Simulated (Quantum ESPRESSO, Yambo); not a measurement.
# RbCl (Fm-3m): G0W0 with Yambo, start to end, part 2 of 2

How does a plane-wave GW calculation on RbCl (Fm-3m) run from the first input to the gap?

Quantum ESPRESSO 7.5 and Yambo 5.3.0; PBE and many-body steps on it, plane waves. Known limits of the many-body steps: not at the basis limit; no spin-orbit coupling.

So far. Step 2 (Ground state): The gap is direct, at Γ. Step 3 (Bands along the symmetry lines): The gap is 5.003 eV, as in the run before at this level.

## 4. Empty states on the mesh, 4×4×4 mesh, 304 bands

Level of this step: DFT, PBE, plane waves, norm-conserving pseudopotentials (Quantum ESPRESSO).

The sums over transitions need many empty states on a uniform mesh; this step solves for them.

File pw.in:

```
&control
  calculation = 'nscf'
  prefix = 'x'
  outdir = 'o'
  pseudo_dir = 'pseudo'
/
&system
  ibrav = 0
  nat = 2
  ntyp = 2
  ecutwfc = 50.0
  nbnd = 304
  force_symmorphic = .true.
/
&electrons
  conv_thr = 1e-9
  electron_maxstep = 80
  diago_full_acc = .true.
  diago_thr_init = 5e-6
/
ATOMIC_SPECIES
  Rb 85.468 Rb.upf
  Cl 35.45 Cl.upf
CELL_PARAMETERS angstrom
  0.0000000000 3.2895000000 3.2895000000
  3.2895000000 0.0000000000 3.2895000000
  3.2895000000 3.2895000000 -0.0000000000
ATOMIC_POSITIONS crystal
  Rb 0.0000000000 0.0000000000 0.0000000000
  Cl 0.5000000000 0.5000000000 0.5000000000
K_POINTS automatic
  4 4 4 0 0 0
```

The run is started by

```console
OMP_NUM_THREADS=1 mpirun -n 4 pw.x -nk 4 -in pw.in > pw.out
```

The log of the run:

```text
[banner, memory and clock lines left out]
Program PWSCF v.7.5 starts

     Atomic positions and unit cell read from directory:
     o/x.save/

     Message from routine setup:
     using ibrav=0 with symmetry is DISCOURAGED, use correct ibrav instead

     G-vector sticks info

     bravais-lattice index     =            0
     lattice parameter (alat)  =       8.7911  a.u.
     unit-cell volume          =     480.4147 (a.u.)^3
     number of atoms/cell      =            2
     number of atomic types    =            2
     number of electrons       =        16.00
     number of Kohn-Sham states=          304
     kinetic-energy cutoff     =      50.0000  Ry
     charge density cutoff     =     200.0000  Ry
     Exchange-correlation= PBE
                           (   1   4   3   4   0   0   0)

     celldm(1)=   8.791111  celldm(2)=   0.000000  celldm(3)=   0.000000
     celldm(4)=   0.000000  celldm(5)=   0.000000  celldm(6)=   0.000000

     crystal axes: (cart. coord. in units of alat)
               a(1) = (   0.000000   0.707107   0.707107 )
               a(2) = (   0.707107   0.000000   0.707107 )
               a(3) = (   0.707107   0.707107  -0.000000 )

     reciprocal axes: (cart. coord. in units 2 pi/alat)
               b(1) = ( -0.707107  0.707107  0.707107 )
               b(2) = (  0.707107 -0.707107  0.707107 )
               b(3) = (  0.707107  0.707107 -0.707107 )
     Pseudo is Norm-conserving + core correction, Zval =  9.0
     Generated using ONCVPSP code by D. R. Hamann
     Using radial grid of 2308 points,  6 beta functions with:
     Pseudo is Norm-conserving + core correction, Zval =  7.0
     Generated using ONCVPSP code by D. R. Hamann
     Using radial grid of 1028 points,  6 beta functions with:
     Rb                9.00    85.46800     Rb( 1.00)
     Cl                7.00    35.45000     Cl( 1.00)

     48 Sym. Ops., with inversion, found

   Cartesian axes

     site n.     atom                  positions (alat units)
         1        Rb     tau(   1) = (   0.0000000   0.0000000   0.0000000  )
         2        Cl     tau(   2) = (   0.7071068   0.7071068   0.7071068  )

     number of k points=     8
                       cart. coord. in units 2pi/alat
        k(    1) = (   0.0000000   0.0000000   0.0000000), wk =   0.0312500
        k(    2) = (   0.1767767   0.1767767  -0.1767767), wk =   0.2500000
        k(    3) = (  -0.3535534  -0.3535534   0.3535534), wk =   0.1250000
[...]
k(    7) = (  -0.7071068   0.0000000   0.0000000), wk =   0.0937500
        k(    8) = (  -0.7071068   0.3535534   0.0000000), wk =   0.1875000

     Dense  grid:    22995 G-vectors     FFT dimensions: (  40,  40,  40)

     The potential is recalculated from file :
     o/x.save/charge-density

     Starting wfcs are    9 randomized atomic wfcs +  295 random wfcs

     Band Structure Calculation

     End of band structure calculation

          k = 0.0000 0.0000 0.0000 (  2837 PWs)   bands (ev):

   -22.8688 -10.9398  -6.9124  -6.9124  -6.9124   1.0594   1.0594   1.0594
     6.0622   9.0467   9.0467   9.0467  10.0184  10.0184  13.1512  17.8235
    17.8235  17.8235  19.2778  19.2778  19.2778  20.6412  20.6412  20.7040
[...]
[... 26 further rows ...]
[...]
k = 0.1768 0.1768-0.1768 (  2872 PWs)   bands (ev):

[...]
[... 26 further rows ...]
[...]
k =-0.3536-0.3536 0.3536 (  2884 PWs)   bands (ev):

[...]
[... 26 further rows ...]
   144.6200 144.6200 144.7594 144.7594 145.0879 145.0879 145.1499 145.1803
   145.1944 145.3337 145.4956 145.4956 146.0852 146.8470 147.7565 147.7565

          k = 0.3536 0.0000 0.0000 (  2858 PWs)   bands (ev):

     [... further k-points ...]

     highest occupied, lowest unoccupied level (ev):     1.0594    6.0622

     XML data file, pseudopotentials, collected wavefunctions
```

The job ended after 16 s (4 MPI ranks of Intel Xeon 6975P-C (Granite Rapids), shared host; peak memory 0.56 GiB; 63 s of CPU time).

Numbers from this step:

```
gap                                                           : 5.003 eV
k of the valence top                                          : 0, 0, 0
k of the conduction bottom                                    : 0, 0, 0
least direct gap                                              : 5.003 eV
k points computed                                             : 8
lowest point of the top converged band, above the valence top : 144.4895 eV
```

On this mesh the gap is 5.003 eV.

## 5. Conversion and set-up

This step: Yambo 5.3.0; conversion and set-up on PBE, plane waves, norm-conserving pseudopotentials.

The states are converted to the many-body program's format and the q mesh is built.

The run is started by

```console
(cd o/x.save; p2y > p2y.log; mv SAVE ../..); yambo > setup.log
```

The log of the run:

```text
 Yambo, version 5.3.0

 [02] CORE Variables Setup
 =========================

  [02.01] Unit cells
  ==================

  Cell kind             :  FCC
  Atoms in the cell     :  Rb  Cl
  number of Rb atoms    :  1
  number of Cl atoms    :  1

  List of atomic masses
  Mass of Rb    :  85.46800
  Mass of Cl    :  35.45000

  List of atomic coordinates    : [cc]
  Rb1       :  0.000000  0.000000  0.000000  order 1
  Cl1       :  6.216254  6.216254  6.216254  order 2

  Alat factors          :  6.216254  6.216254  6.216254 [a.u.]
  Direct lattice volume :  480.4147 [a.u.]
  Direct lattice vectors:  A[ 1 ]  A[ 2 ]  A[ 3 ]
   A[ 1 ]:  0.000000  1.000000  1.000000  [iru]
   0.000000  6.216254  6.216254  [cc]
   A[ 2 ]:  1.000000  0.000000  1.000000  [iru]
   6.216254  0.000000  6.216254  [cc]
   A[ 3 ]:  1.000000  1.000000 -0.000000  [iru]
   6.216254  6.216254 -0.000000  [cc]

  Recip. lattice volume :  0.516325 [a.u.]
  Recip. lattice vectors:  B[ 1 ]  B[ 2 ]  B[ 3 ]
   B[ 1 ]: -0.500000  0.500000  0.500000  [iku]
  -0.505384  0.505384  0.505384  [cc]
   B[ 2 ]:  0.500000 -0.500000  0.500000  [iku]
   0.505384 -0.505384  0.505384  [cc]
   B[ 3 ]:  0.500000  0.500000 -0.500000  [iku]
   0.505384  0.505384 -0.505384  [cc]

  [02.02] Symmetries
  ==================

  Inversion symmetry    : yes
  Spatial inversion     : yes
  Inversion index       :  25
  K-space Time-reversal : no
  Magnetic symmetries   : no
  Group table correct   : yes
  Symmetries units      :  [cc]

   [S  1]:   1.0000     -0.24559E-16 -0.24559E-16 -0.24559E-16   1.0000      0.24559E-16  0.24559E-16  0.24559E-16   1.0000
   [S  2]:  -1.0000      0.24559E-16 -0.24559E-16  0.24559E-16  -1.0000      0.24559E-16 -0.24559E-16 -0.24559E-16   1.0000
   [S  3]:  -1.0000     -0.24559E-16  0.24559E-16  0.24559E-16   1.0000     -0.24559E-16 -0.24559E-16  0.24559E-16  -1.0000
[...]
[... 36 further rows ...]
   [S 47]: -0.24559E-16   1.0000      0.24559E-16  0.24559E-16 -0.24559E-16  -1.0000       1.0000      0.24559E-16 -0.24559E-16
   [S 48]: -0.24559E-16  -1.0000     -0.24559E-16  0.24559E-16  0.24559E-16   1.0000       1.0000     -0.24559E-16  0.24559E-16

  [02.03] Reciprocal space
  ========================

  nG shells         :  263
  nG charge         :  22995
  nG WFs            :   3592
  nC WFs            :  2884
  G-vecs. in first 26 shells:  [ Number ]
     1    9   15   27   51   59   65   89  113
    137   169   181   229   259   283   307   331   339
    387   411   459   531   537   561   609   645
  ...
  Shell energy in first 26 shells:  [ mHa ]
    0.00000      383.119      510.825      1021.65      1404.77      1532.48      2043.30      2426.42      2554.13
    3064.95      3448.07      4086.60      4469.72      4597.43      5108.25      5491.37      5619.08      6129.90
[...]
Grid dimensions      :   4   4   4
  K lattice UC volume  :  0.008068 [a.u.]

  IBZ K-points                                      :   8
  BZ  K-points                                      :   64

  K/Q-points units:
  rlu = crystal or reduced units; cc = cartesian coordinates; iku = interal k-units

  K [1]          [rlu]:  0.000000  0.000000  0.000000
         WF components:  2837
  K [2]          [rlu]: -0.86698E-17 -0.86698E-17  0.25000
         WF components:  2872
  K [3]          [rlu]:  0.17340E-16  0.17340E-16 -0.50000
         WF components:  2884
  K [4]          [rlu]:  0.99171E-17  0.25000      0.25000
         WF components:  2858
  K [5]          [rlu]: -0.26331E-17  0.25000     -0.50000
         WF components:  2880
  [... 2 further k-points ...]
  K [8]          [rlu]:  0.250000 -0.500000 -0.250000
         WF components:  2872

  [02.05] Energies & Occupations
  ==============================

  [X] === General ===
  [X] Electronic Temperature                        :  0.000000  0.000000 [eV K]
  [X] Bosonic    Temperature                        :  0.000000  0.000000 [eV K]
  [X] Finite Temperature mode                       : no
  [X] El. density                                   :  0.22475E+24 [cm-3]
  [X] Fermi Level                                   :  1.059426 [eV]

  [X] === Gaps and Widths ===
  [X] Conduction Band Min                           :  5.002746 [eV]
  [X] Valence Band Max                              :  0.000000 [eV]
  [X] Filled Bands                                  :   8
  [X] Empty Bands                                   :    9  304
  [X] Direct Gap                                    :  5.002746 [eV]
  [X] Direct Gap localized at k                     :  1
  [X] Indirect Gap                                  :  5.002746 [eV]
  [X] Indirect Gap between kpts                     :  1  1
  [X] Last valence band width                       :  0.337909 [eV]
  [X] 1st conduction band width                     :  2.744411 [eV]

  E @ K [1]:  [eV]
   -23.928      -11.999      -7.9719      -7.9719      -7.9719     -0.63915E-12 -0.54776E-12   0.0000
[...]
occ @ K [1]
[...]
E @ K [2]:  [eV]
[...]
occ @ K [2]
[...]
E @ K [3]:  [eV]
[...]
occ @ K [3]
[...]
E @ K [4]:  [eV]
[...]
occ @ K [4]
[...]
E @ K [5]:  [eV]
[...]
occ @ K [5]
[...]
[... 2 further k-points ...]
  E @ K [8]:  [eV]
[...]
occ @ K [8]
   2.000000  2.000000  2.000000  2.000000  2.000000  2.000000  2.000000  2.000000
   0.000000  0.000000  0.000000  0.000000  0.000000  0.000000  0.000000  0.000000

 [03] Transferred momenta grid and indexing
 ==========================================

 IBZ Q-points                                      :   8
 BZ  Q-points                                      :   64

 K/Q-points units:
 rlu = crystal or reduced units; cc = cartesian coordinates; iku = interal k-units

 Q [1]          [rlu]:  0.000000  0.000000  0.000000
 Q [2]          [rlu]: -0.83742E-17 -0.83742E-17  0.25000
 Q [3]          [rlu]:  0.16748E-16  0.16748E-16 -0.50000
[...]
Q [7]          [rlu]: -0.19834E-16 -0.50000     -0.50000
 Q [8]          [rlu]:  0.250000 -0.500000 -0.250000

  [03.01] X indexes
  =================

   [03.01.01] Sigma indexes
   ========================

 [06] Game Over & Game summary
```

## 6. Screening and self-energy, 4×4×4 mesh, 304 bands, screening to 210.9 eV

Now the one-shot GW correction: screening in the RPA, then the self-energy of the levels asked for.

This step: G0W0 on PBE, plane waves, norm-conserving pseudopotentials.

File gw1.in:

```
HF_and_locXC
gw0
dyson
ppa
em1d
rim_cut
RandQpts= 1000000
RandGvec= 1 RL
EXXRLvcs= 50 Ry
VXCRLvcs= 200 Ry
Chimod= "HARTREE"
% BndsRnXp
 1 | 304 |
%
NGsBlkXp= 15.5 Ry
% LongDrXp
 1 | 1 | 1 |
%
% GbndRnge
 1 | 304 |
%
DysSolver= "n"
ExtendOut
PPAPntXp= 27.21138 eV
% QPkrange
 1 | 1 | 7 | 10 |
%
```

The run is started by

```console
OMP_NUM_THREADS=1 mpirun -n 4 yambo -F gw1.in -J gw1 -C gw1 > gw1.log
```

The log of the run:

```text
 Yambo, version 5.3.0

 [02] CORE Variables Setup
 =========================

  [... cell, symmetries and grids as in the set-up ...]

  [02.05] Energies & Occupations
  ==============================

  [X] === General ===
  [X] Electronic Temperature                        :  0.000000  0.000000 [eV K]
  [X] Bosonic    Temperature                        :  0.000000  0.000000 [eV K]
  [X] Finite Temperature mode                       : no
  [X] El. density                                   :  0.22475E+24 [cm-3]
  [X] Fermi Level                                   :  1.059426 [eV]

  [X] === Gaps and Widths ===
  [X] Conduction Band Min                           :  5.002746 [eV]
  [X] Valence Band Max                              :  0.000000 [eV]
  [X] Filled Bands                                  :   8
  [X] Empty Bands                                   :    9  304
  [X] Direct Gap                                    :  5.002746 [eV]
  [X] Direct Gap localized at k                     :  1
  [X] Indirect Gap                                  :  5.002746 [eV]
  [X] Indirect Gap between kpts                     :  1  1
  [X] Last valence band width                       :  0.337909 [eV]
  [X] 1st conduction band width                     :  2.744411 [eV]

 [03] Transferred momenta grid and indexing
 ==========================================

 IBZ Q-points                                      :   8
 BZ  Q-points                                      :   64

 K/Q-points units:
 rlu = crystal or reduced units; cc = cartesian coordinates; iku = interal k-units

 Q [1]          [rlu]:  0.000000  0.000000  0.000000
 Q [2]          [rlu]: -0.83742E-17 -0.83742E-17  0.25000
 Q [3]          [rlu]:  0.16748E-16  0.16748E-16 -0.50000
 Q [4]          [rlu]:  0.99171E-17  0.25000      0.25000
 Q [5]          [rlu]:  0.17312E-16  0.25000      0.50000
 Q [6]          [rlu]:  0.16748E-16  0.25000     -0.25000
 Q [7]          [rlu]: -0.19834E-16 -0.50000     -0.50000
 Q [8]          [rlu]:  0.250000 -0.500000 -0.250000

 [04] Coloumb potential Random Integration (RIM)
 ===============================================

  [04.01] RIM initialization
  ==========================

  * Diagonal components only detected *

  8 x (sBL volume)        :  0.064541 [a.u.]
  sBZ random points       :  1000000
  Points outside the sBZ  :   7987327
  RL volume               :  0.516325 [a.u.]
  Integrated volume       :  0.517144 [a.u.]

  [04.02] RIM integrals
  =====================

  Gamma point sphere radius             :  0.072760 [a.u.]
  Points outside the sphere             :   799513
  [Int_sBZ(q=0) 1/q^2]*(Vol_sBZ)^(-1/3) =:  7.764325
                                 should be <:  7.795600

  Summary of Coulomb integrals for non-metallic bands |Q|[au] RIM/Bare

  Q [1] 0.100000E-4 0.995988 * Q [2] 0.218838 1.066317
  Q [4] 0.252692 1.064767 * Q [6] 0.357360 1.027506
  Q [5] 0.419042 1.020475 * Q [3] 0.437675 1.018268
  Q [7] 0.505384 1.014976 * Q [8] 0.565036 1.011850

 [05] Dipoles
 ============

  [05.01] Setup: observables and procedures
  =========================================

 [06] Dynamic Dielectric Matrix (PPA)
 ====================================

 [WR./gw1//ndb.pp]---------------------------------------------------------------
  Brillouin Zone Q/K grids (IBZ/BZ)                :    8   64    8   64
  RL vectors                                       :   3647 [WF]
  Coulomb cutoff potential                         : none
  Electronic Temperature                           :  0.000000 [K]
  Bosonic    Temperature                           :  0.000000 [K]
  PPA    diel. fun.  energies                      : Perdew, Burke & Ernzerhof(X)+Perdew, Burke & Ernzerhof(C)
  wavefunctions                                    : Perdew, Burke & Ernzerhof(X)+Perdew, Burke & Ernzerhof(C)
  Global Gauge                                     : length
  X matrix size                                    :   537
  X band range                                     :    1  304
  X e/h energy range                               : -1.000000 -1.000000 [eV]
  X Time ordering                                  : R
  X Hxc Kernel                                     : HARTREE
  X Drude frequency                                :  0.000000  0.000000
  X poles                                          :  100.0000 [o/o]
  RL vectors in the sum                            :   3647
  [r,Vnl] included                                 : yes
  Field direction                                  :  0.577350E-5  0.577350E-5  0.577350E-5
  BZ energy Double Grid                            : no
  BZ energy DbGd points                            : 0
  BZ Q point size factor                           : -1.000000
  X Optical Averaged directions                    : none

 [07] Local Exchange-Correlation + Non-Local Fock
 ================================================

 [VXC] Plane waves :  22995
 [EXS] Plane waves :  2891

 QP @ state[ 1 ] K range:  1  1
 QP @ state[ 1 ] b range:   7  10

 [xc] Functional : Perdew, Burke & Ernzerhof(X)+Perdew, Burke & Ernzerhof(C)
 [xc] LIBXC used to calculate xc functional
  PP Number of Atomic Species                      :  2
  NLCC RL compoments                               :  22995
  PP Number of Atomic Species                      :  2
  NLCC RL compoments                               :  22995

 [xc] E_xc :  -6.714859 [Ha]
      E_xc :  -13.42972 [Ry]

  Local XC kind (lXC) : Perdew, Burke & Ernzerhof(X)+Perdew, Burke & Ernzerhof(C)
  Non-Local XC kind (nlXC) : Hartree-Fock

  Corrections @ K [1] :  [eV]
 <7|nlXC|7> = -18.51403 -0.77979E-17 <7|lXC|7> = -14.02433  0.000000
 <8|nlXC|8> = -18.51404  0.14515E-17 <8|lXC|8> = -14.02433 -0.23602E-16
 <9|nlXC|9> = -3.025566  0.26303E-18 <9|lXC|9> = -6.590254  0.000000
 <10|nlXC|10> = -3.442914  0.12048E-17 <10|lXC|10> = -7.734219  0.000000

 [08] Dyson equation: Newton solver
 ==================================

  [08.01] G0W0 (W PPA)
  ====================

  [  GW  ] Bands range     :    1  304
  [GW/PPA] G damping       :  0.100000 [eV]

  QP @ state[ 1 ] K range:  1  1
  QP @ state[ 1 ] b range:   7  10

   Sc/G bands                                       :    1  304
   Sc/G damping                                     :  0.100000 ev
   Sc bands terminator                              : no
   Sx RL components                                 :  2891

   QP @ state[ 1 ] K range                          :  1  1
   QP @ state[ 1 ] b range                          :   7  10
   GF energies kind                                 : Perdew, Burke & Ernzerhof(X)+Perdew, Burke & Ernzerhof(C)
   GF WF`s kind                                     : Perdew, Burke & Ernzerhof(X)+Perdew, Burke & Ernzerhof(C)
   Xs energies kind                                 : Perdew, Burke & Ernzerhof(X)+Perdew, Burke & Ernzerhof(C)
   Xs WF`s kind                                     : Perdew, Burke & Ernzerhof(X)+Perdew, Burke & Ernzerhof(C)

 [11] Game Over & Game summary
```

Numbers from this step:

```yaml
g0w0_gap_on_the_points_computed: 7.898 eV
starting_gap_on_the_mesh: 5.003 eV
k_of_the_valence_top: 0, 0, 0
k_of_the_conduction_bottom: 0, 0, 0
least_direct_g0w0_gap_on_the_computed_points: 7.898 eV
z_at_the_valence_top: 0.8060
z_at_the_conduction_bottom: 0.8808
```

The gap on the mesh goes from 5.00 eV to 7.90 eV, a correction of +2.89 eV.

Limits: finite bands, cutoff and mesh; no spin-orbit coupling. v1 is the top filled band, c1 the lowest empty one. Levels before and after the correction, in eV, zero at the valence-band top of each column:

|  | conduction bottom | valence top |
| --- | --- | --- |
| Kohn-Sham | 5.00 | 0.00 |
| G0W0 | 7.90 | 0.00 |

|  | level | energy (eV) |
| --- | --- | --- |
| Kohn-Sham | Γ v2-v1 | 0.000 |
| Kohn-Sham | Γ c1 | 5.003 |
| Kohn-Sham | Γ c2 | 7.987 |
| G0W0 | Γ v2-v1 | 0.000 |
| G0W0 | Γ c1 | 7.898 |
| G0W0 | Γ c2 | 11.479 |

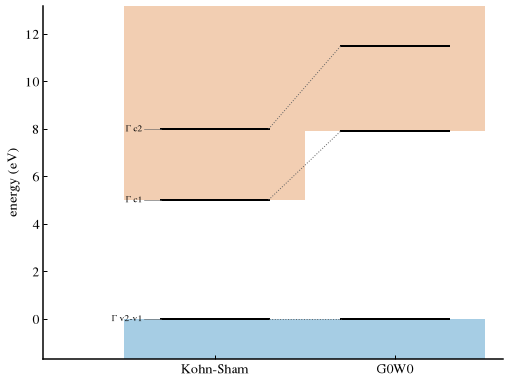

Levels before and after the correction. Shaded: valence and conduction bands.

## 7. Where the time went

Times are wall times on the hardware named with each run, good to a factor of about two.

| step | time | memory (GiB) |
| --- | --- | --- |
| ground state | 4.1 s | 0.24 |
| bands along the symmetry lines | 4 s | 0.22 |
| empty states on the mesh | 16 s | 0.56 |

## 8. Outcome

```
PBE gap              : 5.00 eV, direct
G0W0 gap on the mesh : 7.90 eV
GW settings          : 4×4×4 mesh, 304 bands, screening to 210.9 eV, Godby-Needs plasmon pole
known limits         : not at the basis limit; no spin-orbit coupling
```

In words: G0W0 moves the gap on the mesh from 5.00 eV to 7.90 eV (+2.89 eV), with Z of 0.81 and 0.88 at the edges. Only 1 of the mesh's irreducible points was corrected, so a valley elsewhere could overtake. The dearest step here is «screening and self-energy». Bands and cutoff are finite, so the gap is not at the basis limit. The miss can reach some tenths of an eV and take either sign; the mesh is an error of its own. In the G0W0 run levels were corrected at 1 k point alone, so a gap called «on the mesh» is the least over those, and an edge elsewhere would be missed. The many-body steps are scalar-relativistic: spin-orbit coupling is not in them.

[Paths, hosts, dates, memory and timing lines, banners, echoed tables and standing remarks are left out of the program output.]

[Logs are printed without paths, hosts, clocks, repeated set-up lines and the standing remarks that a program may print on its own settings, such as how far it seeks lower states.]

[Runs of the session that timed out or met a known fault of the program may be left out.]

[Hosts, paths, dates, database ids (printed as entryN), source tags and the programs' standing remarks are cut or masked in the printed files.]
